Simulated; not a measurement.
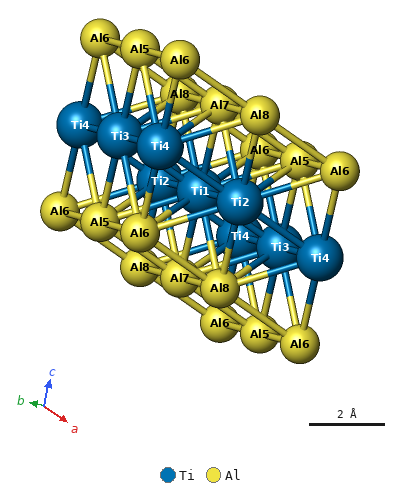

*The structure as given in the input (ball-and-stick view of the cell of the calculation, seen slightly off an axis; atoms are numbered from 1 in the order of the input). An atom can appear more than once, as a periodic image.*

Near neighbours in the periodic cell (some may lie outside the picture): Ti has 8 Al at 2.84 Å and 4 Ti at 2.81 Å; Al has 4 Al at 2.81 Å and 8 Ti at 2.84 Å.

# Geometry relaxation, with input and output: TiAl

TiAl (P4/mmm, 8 atoms in the cell), computed with DFT r2SCAN, scalar-relativistic, plane waves, PAW, no spin polarisation.

The structure derives from a Materials Project entry. It belongs to a series of runs on one base structure; here: 0 of 4 Al sites taken by Ga, cell and atoms relaxed. Figures and captions count atoms from 1; the log counts them from 0 in places.

## The input
```yaml
crystal:
  lattice:
    - [5.6196848662, 0.0, 0.0]
    - [0.0, 5.6196848662, 0.0]
    - [-2.8098424331, -2.8098424331, 4.0657672969]
  atoms:
    - { symbol: Ti, position: [0.5, 0.5, 0.5] }
    - { symbol: Ti, position: [0.5, 0.0, 0.5] }
    - { symbol: Ti, position: [0.0, 0.5, 0.5] }
    - { symbol: Ti, position: [0.0, 0.0, 0.5] }
    - { symbol: Al, position: [0.0, 0.5, 0.0] }
    - { symbol: Al, position: [0.0, 0.0, 0.0] }
    - { symbol: Al, position: [0.5, 0.5, 0.0] }
    - { symbol: Al, position: [0.5, 0.0, 0.0] }
basis:
  ecutwfc: 500
kpoints:
  mp_grid: { grid: [10, 10, 10] }
hamiltonian:
  xc: r2scan
scf:
  occupations: { method: gaussian, width: 0.1 }
output:
  forces: true
  stress: true
  eigenvalues: true
relax:
  adjacent_minimum: "off"
  f_tol: 0.015
  max_steps: 60
  cell: { stress_tol: 0.15 }
```

Run on 1 thread of Arm Neoverse V2, 24 GiB of memory available, shared host.

Launch command:
```bash
dft run input.yaml --threads 1 --pin off --max-ram 2560MiB --backend cpu --events-out ev --progress --plain --runs-dir out
```

## What the program printed
```
Engine: dft, aarch64-unknown-linux-gnu
Pseudopotentials: kind: paw
Pseudopotential: Ti, paw, valence charge 12, recommended cutoff 500 eV (meta_gga), Ti.paw
Pseudopotential: Al, paw, valence charge 3, recommended cutoff 500 eV (meta_gga), Al.paw
Functional definition: r2SCAN
  parameter k0 = 0.174
  parameter k1 = 0.065
  parameter a1 = 4.9479
  exchange = r2scan_x(k0 = k0, k1 = k1, a1 = a1)
  correlation = r2scan_c
Crystal: 8 atoms, lattice volume = 128.400 Å³
Basis set: ecut = 500 eV, 3263 PW (Γ), exchange–correlation on 180×180×180 points (64 copies of the dense FFT grid, shifted against one another)
Bands: 38, of which v1, the nominal top of the filled ones, is band 30 counted from 1 (29 counted from 0)
Symmetry: 64 space group operations
Space group: P4/mmm (ITA 123), of the structure as read, at distance tolerance 5.0e-5 Å
k-points: 102 of 1000
Non-local potential: Ti, projectors of the file, l = 0: 3, l = 1: 2, l = 2: 3, l = 3: 1
Non-local potential: Al, projectors of the file, l = 0: 2, l = 1: 2, l = 2: 1
PAW form: soft (Blöchl's): semilocal exchange-correlation on the pseudo side does not see the compensation charge
PAW frozen core: Ti, regenerated for the run's functional (the file was generated under x = pbe(κ = 0.804, μ = 0.2195149727645171), c = pbe(β = 0.06672455060314922))
PAW frozen core: Al, regenerated for the run's functional (the file was generated under x = pbe(κ = 0.804, μ = 0.2195149727645171), c = pbe(β = 0.06672455060314922))
PAW one-centre angular grid: Ti, 590 points (default); XC on 160 Gauss nodes
PAW one-centre angular grid: Al, 302 points (default); XC on 160 Gauss nodes
Initial density: superposition of atomic densities (neutral atoms: chi_scale 0, normalization atom), corrected by the library's trained network
Initial wavefunctions: pseudopotential atomic-orbital guess
Functional: x = r2scan, c = r2scan; τ floored in thin density (d = 2e-4 eV/Å³)
SCF iter   1: F=—  HF=-12182.633516 eV  |F-HF|=—  |Δ(HF+E_count)|=         —  Δρ=1.17e-2  dr2=1.49e-1  dr2_τ=7.58e-2  ethr=1.77e-3  ⟨swp⟩=5.8  Hψ=16366  notcnv=0
preconditioner: auto → Kerker (q_TF=auto, 2.403 Å⁻¹)  [metal: Δε(μ)=0.002 eV  Ē_g=4.384 eV  σ=0.100 eV  W_gap=0.01  n_scr=26 (ndim 8)  ℏωp=17.3 eV  f_vac=0.000  D(μ)=5.86/eV (n_scr^D=58)]
SCF iter   2: F=—  HF=-12182.756314 eV  |F-HF|=—  |Δ(HF+E_count)|=   1.23e-1  Δρ=4.21e-3  dr2=1.47e-2  dr2_τ=2.31e-3  ethr=2.48e-4  ⟨swp⟩=2.4  Hψ=8033  notcnv=0  defer=191
SCF iter   3: F=—  HF=-12182.758228 eV  |F-HF|=—  |Δ(HF+E_count)|=   1.91e-3  Δρ=2.42e-3  dr2=5.47e-3  dr2_τ=2.23e-4  ethr=2.44e-5  ⟨swp⟩=1.1  Hψ=3697  notcnv=0  defer=191
SCF iter   4: F=—  HF=-12182.759416 eV  |F-HF|=—  |Δ(HF+E_count)|=   1.19e-3  Δρ=4.59e-4  dr2=2.83e-4  dr2_τ=5.16e-6  ethr=9.12e-6  ⟨swp⟩=2.4  Hψ=5762  notcnv=0  defer=191
SCF iter   5: F=—  HF=-12182.759414 eV  |F-HF|=—  |Δ(HF+E_count)|=   1.86e-6  Δρ=5.58e-5  dr2=3.27e-6  dr2_τ=2.19e-7  ethr=4.72e-7  ⟨swp⟩=2.2  Hψ=5374  notcnv=0  defer=191
SCF iter   6: F=—  HF=-12182.759445 eV  |F-HF|=—  |Δ(HF+E_count)|=   3.01e-5  Δρ=1.26e-5  dr2=2.45e-7  dr2_τ=9.73e-9  ethr=5.46e-9  ⟨swp⟩=2.2  Hψ=6421  notcnv=0  defer=191
SCF iter   7: F=-12182.759445 eV  HF=-12182.759445 eV  |F-HF|=7.49e-10  |Δ(HF+E_count)|=   3.20e-8  Δρ=1.85e-6  dr2=3.41e-9  dr2_τ=6.05e-10  ethr=1.67e-10  ⟨swp⟩=9.5  Hψ=15038  notcnv=0
SCF 1 converged in 7 iterations: F = -12182.759445 eV  dr2 = 3.41e-9
  greatest PAW one-centre occupation: 1.001 electrons in one spin orbital (limit 2), on the Ti atom at site 3 (counted from 0), in its partial waves of l = 1
relax step   1: F+E_penalty+E_count = -12182.75944456 eV  Δ(F+E_penalty+E_count) = +0.000e0 eV  max|allowed force component| = 4.388e-30 eV/Å  Δτ_max = 0.0000 Å  P = +0.046 GPa  Ω = 128.400 Å³  (7 SCF iters, dr2 threshold 1.00e-7 eV, accepted)
Initial density: handed on by an earlier stage of this run
Initial wavefunctions: pseudopotential atomic-orbital guess (no wavefunctions were taken with the density)
iter 1 solved again at ethr=6.79e-8 eV; its pass at ethr=3.10e-3 eV (dr2=4.07e-5 eV) is discarded
SCF iter   1: F=—  HF=-12182.759393 eV  |F-HF|=—  |Δ(HF+E_count)|=         —  Δρ=1.85e-6  dr2=3.44e-9  dr2_τ=6.30e-10  ethr=6.79e-8  ⟨swp⟩=3.2  Hψ=25484  notcnv=0
eigensolver tolerance schedule: the retry pair's looser diagonalisation over-reported the residual by 11833.75 of it (diagonalisation noise at 0.35 of the residual, at the tolerance the schedule requests for it); recorded, not acted on — ethr = c·dr2/N_el stays at c = 1.0e-1
preconditioner: auto → Kerker (q_TF=auto, 2.403 Å⁻¹)  [metal: Δε(μ)=0.009 eV  Ē_g=4.311 eV  σ=0.100 eV  W_gap=0.05  n_scr=26 (ndim 8)  ℏωp=17.3 eV  f_vac=0.000  D(μ)=5.66/eV (n_scr^D=58)]
SCF iter   2: F=—  HF=-12182.759445 eV  |F-HF|=—  |Δ(HF+E_count)|=   5.17e-5  Δρ=1.26e-6  dr2=1.69e-9  dr2_τ=2.63e-11  ethr=5.74e-12  ⟨swp⟩=2.7  Hψ=7249  notcnv=0
SCF iter   3: F=-12182.759445 eV  HF=-12182.759445 eV  |F-HF|=2.91e-10  |Δ(HF+E_count)|=  4.33e-10  Δρ=4.96e-7  dr2=3.90e-10  dr2_τ=2.31e-11  ethr=1.20e-12  ⟨swp⟩=4.2  Hψ=13918  notcnv=0
SCF 2 converged in 3 iterations: F = -12182.759445 eV  dr2 = 3.90e-10
relax step   2: F+E_penalty+E_count = -12182.75944456 eV  Δ(F+E_penalty+E_count) = -1.128e-10 eV  max|allowed force component| = 5.504e-30 eV/Å  Δτ_max = 0.0000 Å  P = +0.046 GPa  Ω = 128.400 Å³  stress off target by 9.38e-2 GPa  SCF on the basis re-selected at this cell (its energy is not comparable with the rows above)  (3 SCF iters)
```

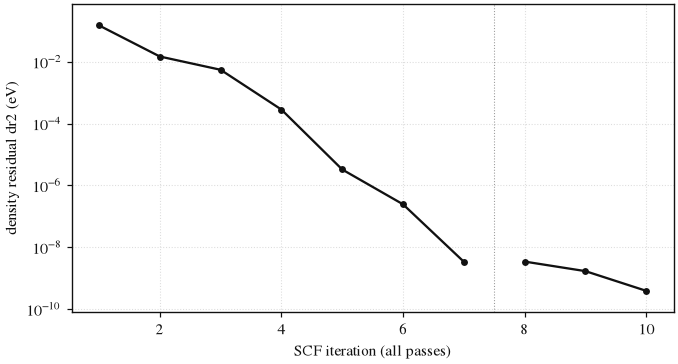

*Convergence of the self-consistent field: density residual dr2 against the SCF iteration. The dotted lines part the SCF passes of the relaxation: geometry steps, rejected trials and re-solves on a re-selected basis.*

The passes take 7 and 3 iterations.

```
basis re-selected at this cell: Δ(F+E_penalty+E_count) = -1.128e-10 eV, ΔP = -0.000 GPa vs the last step (what re-selecting the basis moved, of the pressure what is left beyond the Pulay correction that the steps carried, after the strain that the cell walked since its last selection, with what the two solves' SCF thresholds leave and, on support functions, any second-order correction that the steps lacked; it is no measure of the basis error at this ecutwfc). This SCF's stress stands 9.38e-2 GPa from its target on what of the cell is left free (relax.cell.stress_tol is 1.50e-1 GPa) and its largest allowed force component is 5.50e-30 eV/Å (relax.f_tol is 1.50e-2 eV/Å): within both
SCF converged after 3 iterations
Free energy (F): -12182.759445 eV
Harris-Foulkes:  -12182.759445 eV  (|F-HF|=2.91e-10)
Internal energy: -12182.731130 eV  (E = F + TS)
E sigma→0 (E₀):  -12182.745287 eV
Entropy (-TS):   -0.028314 eV (-3.539 meV/atom)
Fermi energy:    11.119671 eV
--- Per-component energies (eV) ---
  E_band       = -706.363692
  E_kinetic    = 1188.819087
  E_local      = -4278.550576  (includes V_loc(G=0)·N_el)
  E_nonlocal   = 71.491792
  E_hartree    = 1833.735744
  E_xc         = -521.312968
  E_vxc        = -659.336184  (∫ρ·V_xc dr)
  E_paw        = -6122.146795  (= ΣΔE_a)
  E_vpaw       = -737.615397  (= ΣTr[D̂ρ^β])
  E_aug_tail   = 0.000370  (compensation charges beyond the density's cutoff)
  E_vtau       = 41.357297  (kinetic-family band-sum trace: ∫τ·v_τ [+ j·A + Jᵃ·Aᵃ] dr)
  E_ewald      = -4353.513524
  E_core_change = -1.254261  (= ΣΔE_core)
  E_smearing   = -0.028314  (= −TS)
  E_closure    = -0.000000  (closes the sum)
  Σ components = -12182.759445   (vs F -12182.759445, Δ=0.00e0)
--- Forces (eV/Å), atoms counted from 1 ---
  atom   1  Ti     0.00000000    -0.00000000     0.00000000
  atom   2  Ti     0.00000000     0.00000000     0.00000000
  atom   3  Ti    -0.00000000     0.00000000     0.00000000
  atom   4  Ti     0.00000000    -0.00000000     0.00000000
  atom   5  Al     0.00000000     0.00000000     0.00000000
  atom   6  Al     0.00000000    -0.00000000    -0.00000000
  atom   7  Al     0.00000000     0.00000000     0.00000000
  atom   8  Al     0.00000000     0.00000000     0.00000000
  max |Σ_I F_I| component: 1.91e-29 eV/Å
--- Stress (GPa, compression-positive) ---
        0.093760       0.000000       0.000000
       -0.000000       0.093760      -0.000000
        0.000000       0.000000      -0.049654
  P = ⅓ Tr σ = 0.0460 GPa (0.460 kbar)
--- Band table (eV; the first three rows and the last of 102) ---
  k-point 0: bands = ["-47.8455", "-47.7801", "-47.7801", "-47.7183", "-23.2368", "-23.2368", "-23.2034", "-23.1648", "-23.1648", "-23.1528", "-23.1528", "-23.0800", "-22.7155", "-22.7155", "-22.6699", "-22.6699", "1.4696", "5.9712", "5.9712", "7.8346", "7.8346", "7.8417", "9.1234", "9.7507", "9.7507", "9.8135", "9.8135", "10.1467", "10.5575", "10.5575", "10.5897", "10.7103", "10.9363", "10.9363", "12.6881", "12.6881", "13.2526", "13.2526"]
  k-point 1: bands = ["-47.8455", "-47.7802", "-47.7802", "-47.7183", "-23.2371", "-23.2371", "-23.2052", "-23.1647", "-23.1647", "-23.1515", "-23.1515", "-23.0811", "-22.7155", "-22.7155", "-22.6699", "-22.6699", "1.5664", "6.0003", "6.0003", "7.5658", "7.5658", "7.8942", "8.6349", "9.7087", "9.7087", "10.0159", "10.0159", "10.0636", "10.0636", "10.1631", "10.8382", "10.8793", "11.6045", "11.6045", "12.8454", "12.8454", "13.2475", "13.2475"]
  k-point 2: bands = ["-47.8453", "-47.7803", "-47.7803", "-47.7181", "-23.2378", "-23.2378", "-23.2101", "-23.1643", "-23.1643", "-23.1481", "-23.1481", "-23.0840", "-22.7153", "-22.7153", "-22.6701", "-22.6701", "1.8476", "6.0789", "6.0789", "7.0629", "7.0629", "7.6909", "8.0405", "9.4601", "9.4601", "9.5993", "9.5993", "10.2067", "10.4647", "10.4647", "11.2167", "11.3001", "12.5377", "12.5377", "13.2343", "13.2343", "13.3536", "13.3536"]
  k-point 101: bands = ["-47.7813", "-47.7813", "-47.7811", "-47.7811", "-23.1502", "-23.1502", "-23.1456", "-23.1456", "-22.9594", "-22.9594", "-22.9588", "-22.9588", "-22.9426", "-22.9426", "-22.9423", "-22.9423", "4.2352", "4.2352", "4.5218", "4.5218", "8.5477", "8.5477", "9.1366", "9.1366", "10.6318", "10.6318", "10.7391", "10.7391", "10.9255", "10.9255", "11.4049", "11.4049", "11.8271", "11.8271", "11.9322", "11.9322", "13.0512", "13.0512"]
--- Relaxed structure (1 steps of the walk, 1 accepted, 1 SCFs on fresh bases) ---
  F+E_penalty+E_count = -12182.75944456 eV   max|allowed force component| = 5.504e-30 eV/Å   (the final SCF, on the basis selected at the relaxed cell)
  cell:  # Å, volume = 128.4004 Å³
    - [5.6196848662, 0.0, 0.0]
    - [0.0, 5.6196848662, 0.0]
    - [-2.8098424331, -2.8098424331, 4.0657672969]
  atoms:
    - { symbol: Ti, position: [0.5, 0.5, 0.5] }
    - { symbol: Ti, position: [0.5, 0.0, 0.5] }
    - { symbol: Ti, position: [0.0, 0.5, 0.5] }
    - { symbol: Ti, position: [0.0, 0.0, 0.5] }
    - { symbol: Al, position: [0.0, 0.5, 0.0] }
    - { symbol: Al, position: [0.0, 0.0, 0.0] }
    - { symbol: Al, position: [0.5, 0.5, 0.0] }
    - { symbol: Al, position: [0.5, 0.0, 0.0] }
```

## Trajectory as extended XYZ (Å, eV, eV/Å), 2 frames, from step=1 to step=2
```
8
Lattice="5.6197 0.0000 0.0000 0.0000 5.6197 0.0000 -2.8098 -2.8098 4.0658" Properties=species:S:1:pos:R:3:forces:R:3 step=1 energy=-12182.75944 pressure_GPa=0.05
Ti    1.4049    1.4049    2.0329    0.0000   0.0000   0.0000
Ti    1.4049   -1.4049    2.0329    0.0000   0.0000   0.0000
Ti   -1.4049    1.4049    2.0329    0.0000   0.0000   0.0000
Ti   -1.4049   -1.4049    2.0329    0.0000   0.0000   0.0000
Al    0.0000    2.8098    0.0000    0.0000   0.0000   0.0000
Al    0.0000    0.0000    0.0000    0.0000   0.0000   0.0000
Al    2.8098    2.8098    0.0000    0.0000   0.0000   0.0000
Al    2.8098    0.0000    0.0000    0.0000   0.0000   0.0000
8
Lattice="5.6197 0.0000 0.0000 0.0000 5.6197 0.0000 -2.8098 -2.8098 4.0658" Properties=species:S:1:pos:R:3:forces:R:3 step=2 energy=-12182.75944 pressure_GPa=0.05
Ti    1.4049    1.4049    2.0329    0.0000   0.0000   0.0000
Ti    1.4049   -1.4049    2.0329    0.0000   0.0000   0.0000
Ti   -1.4049    1.4049    2.0329    0.0000   0.0000   0.0000
Ti   -1.4049   -1.4049    2.0329    0.0000   0.0000   0.0000
Al    0.0000    2.8098    0.0000    0.0000   0.0000   0.0000
Al    0.0000    0.0000    0.0000    0.0000   0.0000   0.0000
Al    2.8098    2.8098    0.0000    0.0000   0.0000   0.0000
Al    2.8098    0.0000    0.0000    0.0000   0.0000   0.0000
```

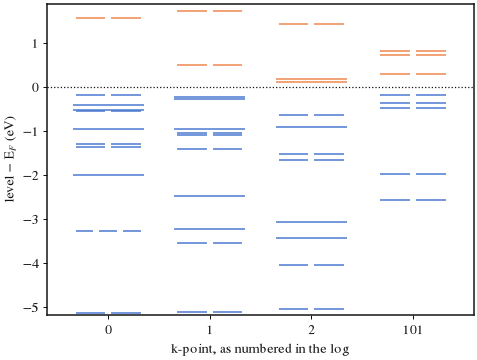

*Kohn–Sham levels near the Fermi level (dotted) at the few k-points that the log prints; levels within 0.02 eV of each other stand side by side.*

The system is metallic on the full mesh.

## Results in brief

```json
{"quantity": "outcome", "value": "converged"}
{"quantity": "space group (tolerance 0.01 Å)", "value": "P4/mmm (123)"}
{"quantity": "electrons treated", "value": "60"}
{"quantity": "free energy", "value": "−12182.7594 eV"}
{"quantity": "Fermi energy", "value": "11.120 eV"}
{"quantity": "gap on the k-point mesh", "value": "none (metallic)"}
{"quantity": "pressure", "value": "0.05 GPa"}
{"quantity": "final volume", "value": "128.40 Å³"}
{"quantity": "largest force (length of the vector) at the end", "value": "under 0.001 eV/Å"}
{"quantity": "final cell", "value": "a = 5.620 Å, b = 5.620 Å, c = 5.685 Å, α = 119.62°, β = 119.62°, γ = 90.00°"}
{"quantity": "wall time", "value": "98 s"}
{"quantity": "peak memory", "value": "1.1 GiB"}
```
